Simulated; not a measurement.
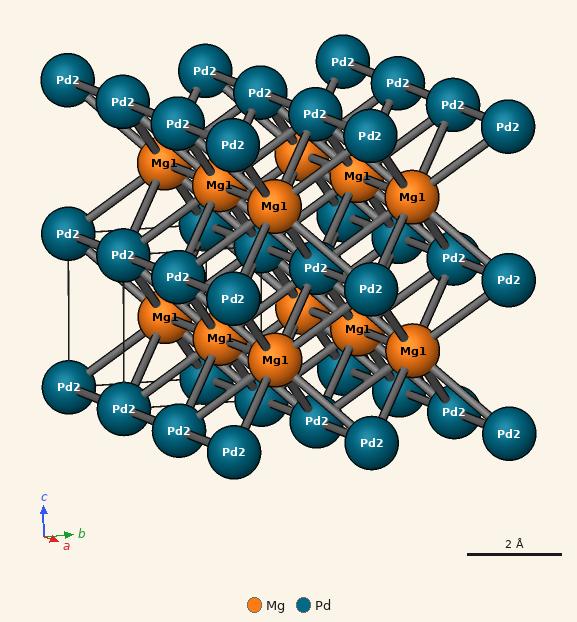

The structure as given in the input (ball-and-stick view of the reduced cell, repeated 3 × 2 × 2, seen slightly off an axis; atoms are numbered from 1 in the order of the input). An atom can appear more than once, as a periodic image.

**Two runs on MgPd**

System: MgPd (2 atoms in the cell).
Method of the first run: DFT PBE, scalar-relativistic, plane waves, PAW, no spin polarisation.

The structure derives from an entry of the Crystallography Open Database. Text and figures count atoms from 1; the logs count them from 0 in places.

Input, the first run:
```yaml
crystal:
  lattice:
    - [3.1736664293, 0.0, 0.0]
    - [0.0, 4.4849073064, 0.1729845714]
    - [0.0, 2.3296907661, 2.352454847]
  atoms:
    - { symbol: Mg, position: [0.5, 0.5, 0.0] }
    - { symbol: Pd, position: [0.0, 0.0, 0.0] }
basis:
  ecutwfc: 420
kpoints:
  mp_grid: { grid: [11, 8, 15] }
hamiltonian:
  xc: pbe
scf:
  occupations: { method: gaussian, width: 0.1 }
output:
  forces: true
  stress: true
  eigenvalues: true
```

Command:
```bash
dft run input.yaml --threads 2 --pin off --max-ram 5120MiB --backend cpu --events-out ev --progress --plain --runs-dir out
```

Hardware: 2 threads of AMD EPYC (Zen 5), 32 GiB of memory available, shared host.

Output, shortened to warnings, some set-up lines, iterations and results (the first run):
```
Basis set: ecut = 420 eV, 635 PW (Γ), exchange–correlation on 48×60×48 points (8 copies of the dense FFT grid, shifted against one another)
Symmetry: 4 space group operations
k-points: 366 of 1320
Initial density: superposition of atomic densities (neutral atoms: chi_scale 0, normalization atom), corrected by the library's trained network
[...]
SCF iter   1: F=—  HF=-8898.097839 eV  |F-HF|=—  |Δ(HF+E_count)|=         —  Δρ=2.51e-3  dr2=1.15e-3  ethr=1.77e-3  ⟨swp⟩=5.0  Hψ=30764  notcnv=0
SCF iter   2: F=—  HF=-8898.098083 eV  |F-HF|=—  |Δ(HF+E_count)|=   2.44e-4  Δρ=1.31e-3  dr2=3.72e-4  ethr=4.10e-6  ⟨swp⟩=1.4  Hψ=10197  notcnv=0
SCF iter   3: F=—  HF=-8898.097993 eV  |F-HF|=—  |Δ(HF+E_count)|=   8.97e-5  Δρ=1.34e-4  dr2=2.42e-6  ethr=1.33e-6  ⟨swp⟩=2.3  Hψ=9568  notcnv=0
SCF iter   4: F=—  HF=-8898.097983 eV  |F-HF|=—  |Δ(HF+E_count)|=   1.03e-5  Δρ=3.71e-5  dr2=3.18e-7  ethr=8.65e-9  ⟨swp⟩=2.2  Hψ=11480  notcnv=0
SCF iter   5: F=-8898.097983 eV  HF=-8898.097983 eV  |F-HF|=1.51e-8  |Δ(HF+E_count)|=   2.21e-8  Δρ=8.18e-6  dr2=2.19e-8  ethr=1.13e-9  ⟨swp⟩=2.0  Hψ=8973  notcnv=0
SCF iter   6: F=-8898.097983 eV  HF=-8898.097983 eV  |F-HF|=3.86e-10  |Δ(HF+E_count)|=   1.65e-9  Δρ=1.46e-6  dr2=7.11e-10  ethr=7.84e-11  ⟨swp⟩=2.1  Hψ=20534  notcnv=0
SCF 1 converged in 6 iterations: F = -8898.097983 eV  dr2 = 7.11e-10
SCF converged after 6 iterations
Free energy (F): -8898.097983 eV
Harris-Foulkes:  -8898.097983 eV  (|F-HF|=3.86e-10)
Internal energy: -8898.093573 eV  (E = F + TS)
E sigma→0 (E₀):  -8898.095778 eV
Entropy (-TS):   -0.004411 eV (-2.205 meV/atom)
Fermi energy:    13.395264 eV
--- Per-component energies (eV) ---
  E_band       = -533.975772
  E_kinetic    = 592.029660
  E_local      = -3541.746534  (includes V_loc(G=0)·N_el)
  E_nonlocal   = 312.045377
  E_hartree    = 1355.849358
  E_xc         = -198.746058
  E_vxc        = -250.422327  (∫ρ·V_xc dr)
  E_paw        = -4042.697988  (= ΣΔE_a)
  E_vpaw       = -357.582107  (= ΣTr[D̂ρ^β])
  E_aug_tail   = 0.000193  (compensation charges beyond the density's cutoff)
  E_ewald      = -3374.827581
  E_smearing   = -0.004411  (= −TS)
  E_closure    = 0.000000  (closes the sum)
  Σ components = -8898.097983   (vs F -8898.097983, Δ=0.00e0)
--- Forces (eV/Å), atoms counted from 1 ---
  atom   1  Mg     0.00000000     0.00000000     0.00000000
  atom   2  Pd     0.00000000     0.00000000     0.00000000
  max |Σ_I F_I| component: 0.00e0 eV/Å
--- Stress (GPa, compression-positive) ---
        0.419807       0.000000       0.000000
        0.000000       1.111945       0.064770
        0.000000       0.064770      -0.009300
  P = ⅓ Tr σ = 0.5075 GPa (5.075 kbar)
```

The second run used a changed input.

The two runs side by side:

```tsv
quantity	the first run	the second run
outcome	converged	converged
free energy per atom (eV)	−4449.0490	−4449.0504
energy per atom, smearing taken to zero (eV)	−4449.0479	−4449.0493
gap on the mesh (eV)	0.00	0.00
pressure (GPa)	0.51	0.50
largest force (eV/Å)	0.000	0.000
SCF iterations	6	6
irreducible k-points	366	366
plane waves at Γ	635	947
wall time (shared host)	1.7 s	2.3 s
```

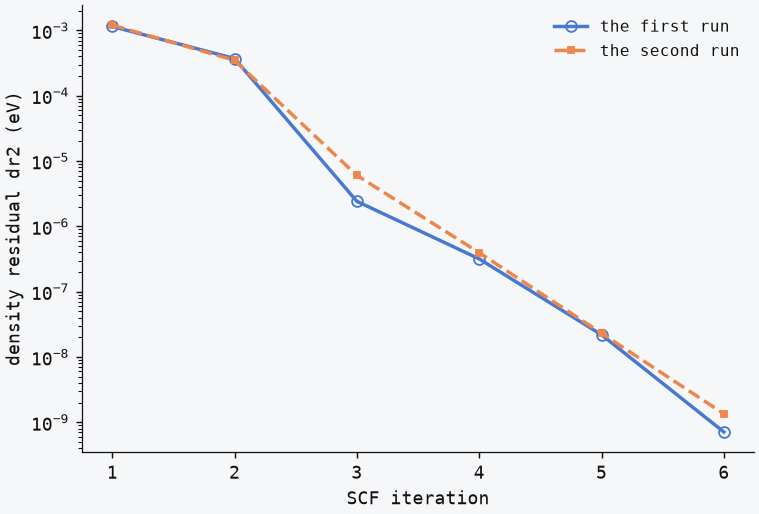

Convergence of the two runs: density residual dr2 against the SCF iteration. The first run takes 6 iterations in all, and the second run takes 6.

What was changed in the input?

The change (lines with − go, lines with + come):
```diff
-  ecutwfc: 420
+  ecutwfc: "550 eV"
```

The free energy of the second run is 1.4 meV per atom lower, which measures how much it depends on this numerical setting. More plane waves can only lower the energy of a fixed Hamiltonian, so the higher cutoff gives the lower value. The number of SCF iterations is the same. The plane waves at Γ go from 635 to 947.

Output, shortened to warnings, some set-up lines, iterations and results (the second run):
```
Basis set: ecut = 550 eV, 947 PW (Γ), exchange–correlation on 50×72×54 points (8 copies of the dense FFT grid, shifted against one another)
Symmetry: 4 space group operations
k-points: 366 of 1320
Initial density: superposition of atomic densities (neutral atoms: chi_scale 0, normalization atom), corrected by the library's trained network
[...]
SCF iter   1: F=—  HF=-8898.100660 eV  |F-HF|=—  |Δ(HF+E_count)|=         —  Δρ=2.64e-3  dr2=1.21e-3  ethr=1.77e-3  ⟨swp⟩=5.0  Hψ=31436  notcnv=0
SCF iter   2: F=—  HF=-8898.100838 eV  |F-HF|=—  |Δ(HF+E_count)|=   1.78e-4  Δρ=1.32e-3  dr2=3.49e-4  ethr=4.32e-6  ⟨swp⟩=1.7  Hψ=11619  notcnv=0
SCF iter   3: F=—  HF=-8898.100750 eV  |F-HF|=—  |Δ(HF+E_count)|=   8.83e-5  Δρ=1.73e-4  dr2=6.04e-6  ethr=1.25e-6  ⟨swp⟩=2.0  Hψ=10438  notcnv=0
SCF iter   4: F=—  HF=-8898.100769 eV  |F-HF|=—  |Δ(HF+E_count)|=   1.88e-5  Δρ=4.48e-5  dr2=3.96e-7  ethr=2.16e-8  ⟨swp⟩=2.3  Hψ=10823  notcnv=0
SCF iter   5: F=-8898.100769 eV  HF=-8898.100769 eV  |F-HF|=4.88e-9  |Δ(HF+E_count)|=   8.27e-9  Δρ=1.30e-5  dr2=2.31e-8  ethr=1.41e-9  ⟨swp⟩=2.3  Hψ=9210  notcnv=0
SCF iter   6: F=-8898.100769 eV  HF=-8898.100769 eV  |F-HF|=2.16e-10  |Δ(HF+E_count)|=  6.40e-10  Δρ=3.34e-6  dr2=1.35e-9  ethr=8.25e-11  ⟨swp⟩=2.1  Hψ=22451  notcnv=0
SCF 1 converged in 6 iterations: F = -8898.100769 eV  dr2 = 1.35e-9
SCF converged after 6 iterations
Free energy (F): -8898.100769 eV
Harris-Foulkes:  -8898.100769 eV  (|F-HF|=2.16e-10)
Internal energy: -8898.096359 eV  (E = F + TS)
E sigma→0 (E₀):  -8898.098564 eV
Entropy (-TS):   -0.004410 eV (-2.205 meV/atom)
Fermi energy:    13.394436 eV
--- Per-component energies (eV) ---
  E_band       = -534.019467
  E_kinetic    = 592.268417
  E_local      = -3541.775360  (includes V_loc(G=0)·N_el)
  E_nonlocal   = 311.830311
  E_hartree    = 1355.867177
  E_xc         = -198.798476
  E_vxc        = -250.490225  (∫ρ·V_xc dr)
  E_paw        = -4042.660897  (= ΣΔE_a)
  E_vpaw       = -357.587328  (= ΣTr[D̂ρ^β])
  E_aug_tail   = 0.000050  (compensation charges beyond the density's cutoff)
  E_ewald      = -3374.827581
  E_smearing   = -0.004410  (= −TS)
  E_closure    = 0.000000  (closes the sum)
  Σ components = -8898.100769   (vs F -8898.100769, Δ=0.00e0)
--- Forces (eV/Å), atoms counted from 1 ---
  atom   1  Mg     0.00000000     0.00000000     0.00000000
  atom   2  Pd     0.00000000     0.00000000     0.00000000
  max |Σ_I F_I| component: 0.00e0 eV/Å
--- Stress (GPa, compression-positive) ---
        0.412971       0.000000       0.000000
        0.000000       1.104270       0.064364
        0.000000       0.064364      -0.017613
  P = ⅓ Tr σ = 0.4999 GPa (4.999 kbar)
```
